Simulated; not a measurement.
**Computing U for Fe in FeGe**

Aim: a Hubbard U for Fe in FeGe from linear response, and how it converges.

Program: an electronic-structure code. Level of theory: functionals named at each step; plane waves, collinear spin, no spin–orbit coupling. Results are calculated unless marked as measured.

## Step 1: The structure

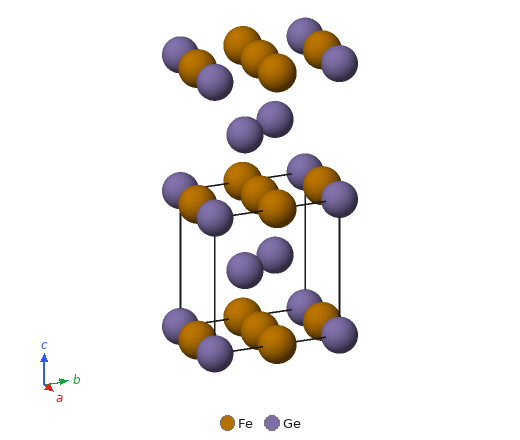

The starting structure, seen slightly off an axis (iron orange, germanium purple). 1×1×2 cells are drawn. Some periodic images of atoms are drawn too.

The cell comes from a database of computed structures, and need not be the one that the compound takes in experiment.

## Step 2: The reference order

The response depends on the magnetic state, so a state is chosen first.

One start converged, under PBE.

Input file input.yaml:

```yaml
crystal:
  lattice:
    - [4.997602336, 0.0, 0.0]
    - [-2.498801168, 4.328050581, 0.0]
    - [0.0, 0.0, 4.11576135]
  atoms:
    - { symbol: Fe, position: [0.5, 0.0, 0.0], spin: 2.8 }
    - { symbol: Fe, position: [0.5, 0.5, 0.0], spin: 2.8 }
    - { symbol: Fe, position: [0.0, 0.5, 0.0], spin: 2.8 }
    - { symbol: Ge, position: [0.0, 0.0, 0.0] }
    - { symbol: Ge, position: [0.333333333, 0.666666667, 0.5] }
    - { symbol: Ge, position: [0.666666667, 0.333333333, 0.5] }
magnetization:
  spin_polarized: true
kpoints:
  mp_grid: { grid: [7, 7, 7] }
hamiltonian:
  xc: pbe
scf:
  occupations: { method: fermi_dirac, width: 0.09 }
output:
  eigenvalues: true
```

The run is started by

```bash
$ dft run input.yaml --threads 4 --pin off --max-ram 14336MiB --backend cpu --events-out ev --progress --plain --runs-dir out
```

Numbers of over 12 decimals in the logs are rounded to 6 here.

The log of the run:

```text
Engine: dft, aarch64-unknown-linux-gnu
Pseudopotentials: kind: paw
Pseudopotential: Fe, paw, valence charge 16, recommended cutoff 420 eV (normal), Fe.paw
Pseudopotential: Ge, paw, valence charge 14, recommended cutoff 420 eV (normal), Ge.paw
Functional definition: PBE
  parameter kappa = 0.804
  parameter beta = 0.066725
  exchange = pbe_x(kappa = kappa, mu = beta*pi^2/3)
  correlation = pbe_c(beta = beta)
Crystal: 6 atoms, lattice volume = 89.023 Å³
Basis set: ecut = 420 eV, 1699 PW (Γ)
Bands: 60, of which v1, the nominal top of the filled ones, is band 45 counted from 1 (44 counted from 0)
Symmetry: 24 space group operations
Space group: P6/mmm (ITA 191), of the structure as read, at distance tolerance 4.5e-5 Å
Magnetic group: BNS 191.233 (UNI 1463), of the structure as read, at distance tolerance 4.5e-5 Å
k-points: 32 of 343
Non-local potential: Fe, projectors of the file, l = 0: 3, l = 1: 2, l = 2: 3, l = 3: 1
Non-local potential: Ge, projectors of the file, l = 0: 2, l = 1: 2, l = 2: 3, l = 3: 1
PAW form: soft (Blöchl's): semilocal exchange-correlation on the pseudo side does not see the compensation charge
PAW one-centre angular grid: Fe, 590 points (default); XC on 64 Gauss nodes
PAW one-centre angular grid: Ge, 590 points (default); XC on 64 Gauss nodes
Initial density: superposition of atomic densities (chi_scale 0.1, normalization cell)
Starting moments: Σ|m| = 8.4 μB on 3 of 6 sites
Initial wavefunctions: pseudopotential atomic-orbital guess
Functional: x = pbe(κ = 0.804, μ = 0.219515), c = pbe(β = 0.066725)
[...]
SCF 1 converged in 16 iterations: F = -26327.151538 eV  dr2 = 5.42e-8
[...]
SCF converged after 16 iterations
Magnetization: 4.3249 μB (47.1624 up, 42.8376 down)
Absolute magnetization: 5.0194 μB (∫|ρ↑−ρ↓|, with the PAW one-centre terms)
Spin contamination: 0.1341 ħ² per cell (⟨S²⟩ above its minimum at these occupations)
Per-site moments (μB) at R_I (Å): [(1.530495, 1.030755), (1.530495, 1.030755), (1.530495, 1.030755), (-0.072816, 1.030755), (-0.044906, 1.036698), (-0.044906, 1.036698)]
Free energy (F): -26327.151538 eV
Harris-Foulkes:  -26327.151538 eV  (|F-HF|=4.85e-8)
Internal energy: -26327.020926 eV  (E = F + TS)
E sigma→0 (E₀):  -26327.086232 eV
Entropy (-TS):   -0.130612 eV (-21.769 meV/atom)
Fermi energy:    14.349276 eV
--- Per-component energies (eV) ---
  E_band       = -1067.486850
  E_kinetic    = 1393.471664
  E_local      = -14362.585679  (includes V_loc(G=0)·N_el)
  E_nonlocal   = 1908.160137
  E_hartree    = 6239.998624
  E_xc         = -582.159807
  E_vxc        = -651.893954  (∫ρ·V_xc dr)
  E_paw        = -10158.104152  (= ΣΔE_a)
  E_vpaw       = -1834.666542  (= ΣTr[D̂ρ^β])
  E_aug_tail   = 0.003444  (compensation charges beyond the density's cutoff)
  E_ewald      = -10765.805157
  E_smearing   = -0.130612  (= −TS)
  E_closure    = 0.000000  (closes the sum)
  Σ components = -26327.151538   (vs F -26327.151538, Δ=0.00e0)
--- Band table (eV; the first three rows and the last of 64) ---
  k-point 0 ↑: bands = [... 41 lower, 12.8059, 12.8059, 13.0381, 13.0621, 13.0621, 14.0686, 14.5370, 15.5438, ... 11 higher]
  k-point 1 ↑: bands = [... 41 lower, 12.8065, 12.8065, 13.0311, 13.0487, 13.0487, 14.1496, 14.5370, 15.1858, ... 11 higher]
  k-point 2 ↑: bands = [... 41 lower, 12.8061, 12.8061, 13.0154, 13.0194, 13.0194, 14.1512, 14.2260, 14.2260, ... 11 higher]
  k-point 31 ↓: bands = [... 41 lower, 13.5564, 14.0564, 14.0700, 14.3885, 14.4865, 14.5135, 15.1469, 15.7200, ... 11 higher]
```

Elapsed: 9.1 s, on 4 threads of Arm Neoverse V2, shared host; peak memory 0.6 GiB; 34 s of CPU time.

Spin moment in the sphere by atom:

| atom | spin moment in the sphere (μB) |
| --- | --- |
| Fe1 | 1.53 |
| Fe2 | 1.53 |
| Fe3 | 1.53 |
| Ge4 | -0.07 |
| Ge5 | -0.04 |
| Ge6 | -0.04 |

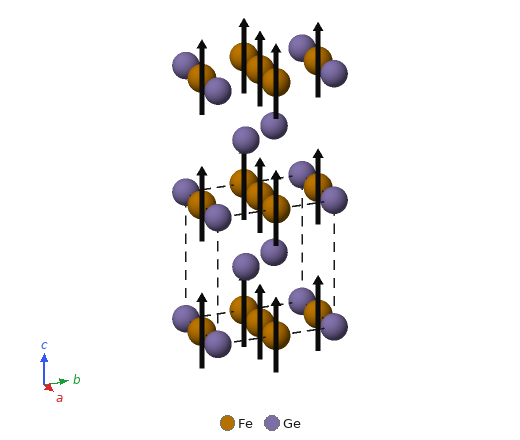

Spin moment in the sphere as arrows, the longest 1.53 μB. Up and down stand for the sign. Arrows give size and sign along the axis of quantisation, drawn up and down the page. 1×1×2 cells are drawn. Some periodic images of atoms are drawn too.

## Step 3: PBE

A run without U, to see what the plain functional makes of this start.

Input file input.yaml:

```yaml
crystal:
  lattice:
    - [4.997602336, 0.0, 0.0]
    - [-2.498801168, 4.328050581, 0.0]
    - [0.0, 0.0, 4.11576135]
  atoms:
    - { symbol: Fe, position: [0.5, 0.0, 0.0], spin: 1.7 }
    - { symbol: Fe, position: [0.5, 0.5, 0.0], spin: 1.7 }
    - { symbol: Fe, position: [0.0, 0.5, 0.0], spin: 1.7 }
    - { symbol: Ge, position: [0.0, 0.0, 0.0] }
    - { symbol: Ge, position: [0.333333333, 0.666666667, 0.5] }
    - { symbol: Ge, position: [0.666666667, 0.333333333, 0.5] }
magnetization:
  spin_polarized: true
kpoints:
  mp_grid: { grid: [7, 7, 8] }
hamiltonian:
  xc: pbe
scf:
  occupations: { method: fermi_dirac, width: 0.1 }
output:
  eigenvalues: true
```

The log of the run:

```text
[...]
Crystal: 6 atoms, lattice volume = 89.023 Å³
Basis set: ecut = 420 eV, 1699 PW (Γ)
Bands: 58, of which v1, the nominal top of the filled ones, is band 45 counted from 1 (44 counted from 0)
Symmetry: 24 space group operations
[...]
k-points: 40 of 392
[...]
Starting moments: Σ|m| = 5.1 μB on 3 of 6 sites
[...]
SCF iter   1: F=—  HF=-26324.769966 eV  |F-HF|=—  |Δ(HF+E_count)|=         —  Δρ=3.34e-2 (↑3.34e-2 ↓3.17e-2)  dr2=3.44e0  dr2_m=1.77e-1  M=4.104 μB ∫|m|=4.726 μB  β_m=0.30  ethr=3.10e-3  ⟨swp⟩=6.2  Hψ=15660  notcnv=0  defer=39
[...]
SCF iter  17: F=-26327.164852 eV  HF=-26327.164852 eV  |F-HF|=8.99e-10  |Δ(HF+E_count)|=   3.56e-9  Δρ=3.44e-7 (↑3.44e-7 ↓3.28e-7)  dr2=3.39e-10  dr2_m=4.14e-12  M=4.196 μB ∫|m|=4.914 μB  ethr=4.00e-12  ⟨swp⟩=7.6  Hψ=15272  notcnv=0
SCF 1 converged in 17 iterations: F = -26327.164852 eV  dr2 = 3.39e-10
[...]
SCF converged after 17 iterations
Magnetization: 4.1962 μB (47.0981 up, 42.9019 down)
Absolute magnetization: 4.9167 μB (∫|ρ↑−ρ↓|, with the PAW one-centre terms)
[...]
Per-site moments (μB) at R_I (Å): [(1.493617, 1.030755), (1.493617, 1.030755), (1.493617, 1.030755), (-0.071866, 1.030755), (-0.048244, 1.036698), (-0.048244, 1.036698)]
Free energy (F): -26327.164852 eV
[...]
Internal energy: -26326.999927 eV  (E = F + TS)
E sigma→0 (E₀):  -26327.082389 eV
Entropy (-TS):   -0.164925 eV (-27.487 meV/atom)
Fermi energy:    14.350441 eV
[...]
--- Band table (eV; the first three rows and the last of 80) ---
  k-point 0 ↑: bands = [... 41 lower, 12.8326, 12.8326, 13.0647, 13.0811, 13.0811, 14.0941, 14.5637, 15.5665, ... 9 higher]
  k-point 1 ↑: bands = [... 41 lower, 12.8332, 12.8332, 13.0592, 13.0707, 13.0707, 14.1599, 14.5638, 15.2902, ... 9 higher]
  k-point 2 ↑: bands = [... 41 lower, 12.8336, 12.8336, 13.0461, 13.0461, 13.0461, 14.1863, 14.5242, 14.5242, ... 9 higher]
  k-point 39 ↓: bands = [... 41 lower, 13.7607, 14.0051, 14.0628, 14.1159, 14.4435, 14.4604, 15.1441, 15.6564, ... 9 higher]
```

Wall time 11 s (4 threads); peak memory 0.64 GiB; 41 s of CPU time.

Read from the output:

* magnetization: 4.196 μB
* final state: ferromagnetic
* largest moment: 1.494 μB

## Step 4: PBE, one cell

The cheapest recipe shifts the site in the one cell.

input.yaml: that of step 3 with these lines changed.

```diff
@@ -15,5 +15,8 @@
 kpoints:
-  mp_grid: { grid: [7, 7, 8] }
+  mp_grid: { grid: [7, 7, 7] }
 hamiltonian:
   xc: pbe
+  hubbard:
+    sites: [{ species: Fe, l: d, u_eff: linear-response }]
+    projectors: ortho-atomic
 scf:
```

The log of the run:

```text
[...]
davidson cushion auto → off  (block headroom 10 ≥ Hubbard manifold empty extent 6; pin scf.eigensolver.cushion to override)
LR-U cycle 1: input U_eff = [0.000, 0.000, 0.000] eV
Crystal: 6 atoms, lattice volume = 89.023 Å³
Basis set: ecut = 420 eV, 1699 PW (Γ)
Bands: 58, of which v1, the nominal top of the filled ones, is band 45 counted from 1 (44 counted from 0)
Symmetry: 24 space group operations
[...]
k-points: 32 of 343
[...]
Starting moments: Σ|m| = 5.1 μB on 3 of 6 sites
[...]
iter 1 solved again at ethr=2.28e-2 eV; its pass at ethr=1.00e-1 eV (dr2=2.05e1 eV) is discarded
[...]
SCF iter   6: F=—  HF=-26327.146454 eV  |F-HF|=—  |Δ(HF+E_count)|=   7.81e-3  Δρ=4.64e-3 (↑4.64e-3 ↓3.55e-3)  dr2=6.22e-2  dr2_m=6.69e-4  M=4.116 μB ∫|m|=4.784 μB  β_m=0.30  ethr=1.20e-4  ⟨swp⟩=3.5  Hψ=8776  notcnv=0  defer=11
[...]
spin-set hold released at iteration 6 (site moments contracting): the magnetisation degrees of freedom join the quasi-Newton model from the next iteration; the mixer history was flushed
SCF iter   7: F=—  HF=-26327.150297 eV  |F-HF|=—  |Δ(HF+E_count)|=   3.84e-3  Δρ=2.69e-3 (↑2.69e-3 ↓1.60e-3)  dr2=7.84e-3  dr2_m=2.08e-3  M=4.161 μB ∫|m|=4.826 μB  β_m=0.47  ethr=6.92e-5  ⟨swp⟩=2.1  Hψ=7085  notcnv=0  defer=5
[...]
SCF iter  21: F=-26327.166938 eV  HF=-26327.166938 eV  |F-HF|=1.09e-11  |Δ(HF+E_count)|=  7.28e-12  Δρ=3.43e-8 (↑2.88e-8 ↓3.43e-8)  dr2=2.21e-12  dr2_m=1.76e-13  M=4.321 μB ∫|m|=5.013 μB  ethr=1.95e-12 (applied; sched 1.00e-12)  ⟨swp⟩=2.1  Hψ=6791  notcnv=0
SCF 1 converged in 21 iterations: F = -26327.166938 eV  dr2 = 2.21e-12
[...]
Symmetry: 8 space group operations
k-points: 64 of 343
[...]
Starting moments: Σ|m| = 5.1 μB on 3 of 6 sites; this step starts from the density that it was given
[...]
eigensolver tolerance schedule calibrated: the retry pair's looser diagonalisation under-reported the residual by θ = 0.27 (0.15/decade); ethr = c·dr2/N_el runs at the constant in force after the calibration composes with the one it found (an armed cap, an earlier calibration), c = 4.6e-2
[...]
SCF 2 converged in 16 iterations: F = -26327.078672 eV  dr2 = 2.73e-12
[...]
LR-U cycle 1: largest |computed − input| of the U and V asked for = 4.9533 eV
LR-U result after 1 cycle(s), on one cell, whose images are shifted too, at d_alpha = 0.0125 eV:
  orbit [0, 1, 2]: n₀ = 7.0624, χ₀ = -1.1074 eV⁻¹, χ = -0.1704 eV⁻¹, U = 4.953 eV (written back: yes)
Signs of the perturbation — each orbit's converged response is one sign's alone; on orbit [0, 1, 2], the minus sign is not solved: the plus sign's trace and free energy read its response alike
[...]
SCF 3 converged in 18 iterations: F = -26317.296680 eV  dr2 = 2.00e-8
[...]
Symmetry: 12 space group operations
k-points: 36 of 343
[...]
SCF 4 converged in 6 iterations: F = -26317.306034 eV  dr2 = 2.13e-8
[...]
SCF 5 converged in 2 iterations: F = -26317.306034 eV  dr2 = 3.16e-9
[...]
Symmetry: 6 space group operations
k-points: 60 of 343
[...]
SCF 6 converged in 4 iterations: F = -26317.306034 eV  dr2 = 3.80e-9
an SCF along what the orbitals of the run's state read of its open shells (or to have them read: on a GPU, or by another smearing), with 18 of the crystal's symmetry operations given up (60 k-points in place of 32), reached no lower state that the run goes on to. This is no proof of a minimum
SCF converged after 2 iterations
Stability not told: the lowest value that the SCF's own minimisation read on its close, 6.5e-2 (residual 1.2e-3), is positive but too near zero to vouch for directions that it does not look along: no lower mode is shown, and none is ruled out
Magnetization: 7.9567 μB (48.9783 up, 41.0217 down)
Absolute magnetization: 8.8762 μB (∫|ρ↑−ρ↓|, with the PAW one-centre terms)
[...]
Per-site moments (μB) at R_I (Å): [(2.737005, 1.030755), (2.737005, 1.030755), (2.737005, 1.030755), (-0.116418, 1.030755), (-0.052890, 1.036698), (-0.052890, 1.036698)]
Free energy (F): -26317.306034 eV
[...]
Internal energy: -26317.236152 eV  (E = F + TS)
E sigma→0 (E₀):  -26317.271093 eV
Entropy (-TS):   -0.069882 eV (-11.647 meV/atom)
Fermi energy:    14.605082 eV
[...]
--- Band table (eV; the first three rows and the last of 72) ---
  k-point 0 ↑: bands = [... 41 lower, 10.1971, 10.1971, 11.0914, 11.3683, 11.3683, 11.7145, 12.4971, 14.1600, ... 9 higher]
  k-point 1 ↑: bands = [... 41 lower, 10.1817, 10.1817, 10.3525, 11.5622, 11.5622, 11.7169, 12.9482, 13.8619, ... 9 higher]
  k-point 2 ↑: bands = [... 41 lower, 10.1484, 10.1512, 10.1512, 11.7184, 12.0053, 12.0053, 13.0469, 13.0469, ... 9 higher]
  k-point 35 ↓: bands = [... 41 lower, 13.9713, 14.7041, 15.3192, 16.1833, 16.9347, 17.0497, 17.1464, 17.4545, ... 9 higher]
Occupation matrices written to <dir>
```

Wall time 1.8 min (4 threads); peak memory 2.1 GiB.

Site by site:

| site | electrons | χ₀ (1/eV) | χ (1/eV) | U (eV) |
| --- | --- | --- | --- | --- |
| Fe1 and 2 alike | 7.062 | -1.107 | -0.1704 | 4.95 |

For Fe1 the on-site elements alone give 1/χ₀ − 1/χ = 4.97 eV, the inverses of the full matrices 4.87 eV, and the program reports 4.95 eV, after an interpolation towards a dense mesh that it makes on unshifted meshes and on single cells of several shells. The state, moments and gap printed next belong to the closing SCF at this U.

This step gave:

* magnetization: 7.957 μB
* final state: ferromagnetic
* largest moment: 2.737 μB

U on Fe is 4.95 eV. All images of the site are shifted together here, so the value is not converged.

## Step 5: PBE, q-mesh 2×2×2

A mesh of wavevectors stands for a supercell in which the shifted site is farther from its images.

input.yaml: that of step 4 with these lines changed.

```diff
@@ -15,3 +15,3 @@
 kpoints:
-  mp_grid: { grid: [7, 7, 7] }
+  mp_grid: { grid: [8, 8, 8] }
 hamiltonian:
@@ -21,2 +21,3 @@
     projectors: ortho-atomic
+    lr: { qmesh: [2, 2, 2] }
 scf:
```

The log of the run:

```text
[...]
LR-U cycle 1: input U_eff = [0.000, 0.000, 0.000] eV
Crystal: 6 atoms, lattice volume = 89.023 Å³
Basis set: ecut = 420 eV, 1699 PW (Γ)
Bands: 58, of which v1, the nominal top of the filled ones, is band 45 counted from 1 (44 counted from 0)
Symmetry: 24 space group operations
[...]
k-points: 50 of 512
[...]
Starting moments: Σ|m| = 5.1 μB on 3 of 6 sites
[...]
SCF iter  21: F=-26327.165628 eV  HF=-26327.165628 eV  |F-HF|=7.28e-12  |Δ(HF+E_count)|=  7.28e-12  Δρ=3.32e-8 (↑3.32e-8 ↓2.60e-8)  dr2=4.28e-12  dr2_m=6.59e-14  M=4.199 μB ∫|m|=4.917 μB  ethr=1.80e-12 (applied; sched 1.00e-12)  ⟨swp⟩=2.0  Hψ=10603  notcnv=0
SCF 1 converged in 21 iterations: F = -26327.165628 eV  dr2 = 4.28e-12
[...]
LR-U reference ψ shed before the perturbed-orbit SCFs — 0.15 GiB of wavefunction and exchange-operator storage released
NSCF: frozen V_eff on 50 k-points
[...]
DFPT response loops at q = (0, -0.5, 0) (fractional): preconditioner auto → Kerker (q_TF=auto, 2.733 Å⁻¹) (partly filled bands, converged f_vac=0.035); β = 1.00, the filter's whole step (`scf.mixing.beta` (0.30) is not read by the response loops under this deck's `scf.mixing.preconditioner`; to damp them name `kerker` or `kerker_dos`, under which they read `scf.mixing.beta`, and type it under 1.00, their step now; both keys bind the ground state too); Broyden in place of MSR1
[...]
LR-U cycle 1: largest |computed − input| of the U and V asked for = 5.0557 eV
LR-U result after 1 cycle(s), on the 2×2×2 q mesh at shift [0, 0, 0]:
[...]
q = [0.0000, 0.0000, 0.0000], weight 0.1250: sites [0] shifted on 105 pairs of k-points with 58 bands, 9 passes, the loops' stops and last bands leave some 4.5e-5 eV⁻¹ in χ
[...]
q = [0.0000, -0.5000, 0.0000], weight 0.3750: sites [0, 1] shifted on 170 pairs of k-points with 58 bands, 19 passes, the loops' stops and last bands leave some 9.3e-5 eV⁻¹ in χ
[...]
SCF 2 converged in 18 iterations: F = -26317.150755 eV  dr2 = 3.07e-8
[...]
Symmetry: 12 space group operations
k-points: 60 of 512
[...]
SCF 3 converged in 7 iterations: F = -26317.160995 eV  dr2 = 1.66e-10
[...]
SCF 4 converged in 2 iterations: F = -26317.160995 eV  dr2 = 1.18e-10
Symmetry: 6 space group operations
k-points: 90 of 512
[...]
SCF converged after 2 iterations
[...]
Magnetization: 7.9285 μB (48.9643 up, 41.0357 down)
Absolute magnetization: 8.8914 μB (∫|ρ↑−ρ↓|, with the PAW one-centre terms)
[...]
Per-site moments (μB) at R_I (Å): [(2.738087, 1.030755), (2.738087, 1.030755), (2.738087, 1.030755), (-0.119329, 1.030755), (-0.057486, 1.036698), (-0.057486, 1.036698)]
Free energy (F): -26317.160995 eV
[...]
Internal energy: -26317.093479 eV  (E = F + TS)
E sigma→0 (E₀):  -26317.127237 eV
Entropy (-TS):   -0.067516 eV (-11.253 meV/atom)
Fermi energy:    14.607756 eV
[...]
--- Band table (eV; the first three rows and the last of 120) ---
  k-point 0 ↑: bands = [... 41 lower, 10.1607, 10.1607, 11.0965, 11.3708, 11.3708, 11.6690, 12.4780, 14.1485, ... 9 higher]
  k-point 1 ↑: bands = [... 41 lower, 10.1486, 10.1486, 10.4744, 11.5212, 11.5212, 11.6714, 12.8659, 13.9202, ... 9 higher]
  k-point 2 ↑: bands = [... 41 lower, 10.0994, 10.1224, 10.1224, 11.6728, 11.8875, 11.8875, 13.2778, 13.2778, ... 9 higher]
  k-point 59 ↓: bands = [... 41 lower, 14.0207, 14.7108, 15.1495, 16.2563, 16.8604, 17.1259, 17.1936, 17.4814, ... 9 higher]
Occupation matrices written to <dir>
```

The job ended after 13 min (4 threads; peak memory 2.9 GiB).

Bare and screened response, and U:

| site | electrons | χ₀ (1/eV) | χ (1/eV) | U (eV) |
| --- | --- | --- | --- | --- |
| Fe1 and 2 alike | 7.065 | -1.530 | -0.1781 | 5.06 |

For Fe1 the on-site elements alone give 1/χ₀ − 1/χ = 4.96 eV, the inverses of the full matrices 5.03 eV, and the program reports 5.06 eV, after an interpolation towards a dense mesh that it makes on unshifted meshes and on single cells of several shells. The state, moments and gap printed next belong to the closing SCF at this U.

This step gave:

```yaml
magnetization: 7.929 μB
final_state: ferromagnetic
largest_moment: 2.738 μB
```

U on Fe is 5.06 eV here against 4.95 eV (+2 %) in the run that differs in the way the response is sampled and in its k-mesh (PBE, one cell), at 7.3 times its CPU time.

## Step 6: PBE, one cell

This input is changed on purpose, to see how the response run answers a poor choice.

input.yaml: that of step 5 with these lines changed.

```diff
@@ -15,3 +15,3 @@
 kpoints:
-  mp_grid: { grid: [8, 8, 8] }
+  mp_grid: { grid: [9, 9, 9] }
 hamiltonian:
@@ -21,5 +21,6 @@
     projectors: ortho-atomic
-    lr: { qmesh: [2, 2, 2] }
+    lr: { max_cycles: 5 }
 scf:
   occupations: { method: fermi_dirac, width: 0.1 }
+  max_iter: 100
 output:
```

The log of the run:

```text
Error: inconsistent input (hamiltonian.hubbard.lr, hamiltonian.hubbard.sites[].u_eff, hamiltonian.hubbard.v[].v): tol/max_cycles/mixing control the self-consistent fixed-point loop, which the one-shot `linear-response` keyword does not run (on `qmesh` it reads tol unless dr2_threshold is set) — spell `self-consistent` on the computed `u_eff:` / `v:` or unset them
```

Run time: 0.05 s. Hardware: 4 threads; peak memory 0.078 GiB.

The input was rejected at the start.

The program's message: “Error: inconsistent input (hamiltonian.hubbard.lr, hamiltonian.hubbard.sites[].u_eff, hamiltonian.hubbard.v[].v): tol/max_cycles/mixing control the self-consistent fixed-point loop, which the one-shot …”

The fault put into the input: cycles asked of a one-shot U.

[end of part 1 of 2]

[Logs and program files are shortened in this print: banners, set-up blocks, solver, clock and traceback lines can be left out without a mark of their own.]

[Logs are printed without paths, hosts, clocks, repeated set-up lines and the standing remarks that a program may print on its own settings, such as how far it seeks lower states.]

[Hosts, paths, dates, database ids (printed as entryN), source tags and the programs' standing remarks are cut or masked in the printed files.]

[Where a cell is said to come from a database of computed structures, the database is the Materials Project.]
